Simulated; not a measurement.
# ε₂ of AlAs: PBE, LDA and r²SCAN compared

AlAs (space group F4̄3m, No. 216), a = 5.661 Å. The same cell was run with PBE, LDA and r²SCAN on 8 × 8 × 8 k-points, from independent transitions between the bands. The plot shows ε₂.

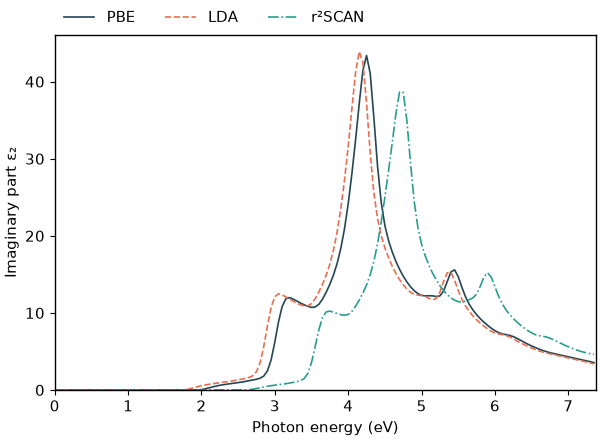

| functional | smallest vertical gap (eV) | ε∞ | one peak of ε₂ (eV) |
| --- | --- | --- | --- |
| PBE | 2.05 | 9.87 | 4.2 |
| LDA | 1.85 | 10.33 | 4.2 |
| r²SCAN | 2.71 | 8.39 | 4.7 |

r²SCAN opens the widest vertical gap, 2.71 eV, 0.86 eV more than LDA, and has the lowest ε∞. Small bumps can be left over from the k-mesh. The attraction between electron and hole is left out; it would move strength to lower energies. Local fields are left out. With PBE the smallest gap of all, 1.55 eV on the mesh, is indirect; the weak absorption that sets in there needs phonons and is missing here. All of these functionals as a rule give too small a gap.

Unless a measurement is named, the values are calculated.

Wall times of the underlying runs (SCF and optical response, AlAs, 2 atoms, k-mesh 7×7×7, dense mesh 8×8×8), all on 4 threads of Intel Xeon 6975P-C (Granite Rapids), shared host:

| level | cutoff | wall time |
| --- | --- | --- |
| PBE | 420 eV | 2.5 s |
| LDA | 420 eV | 2.5 s |
| r2SCAN | 500 eV | 4 s |
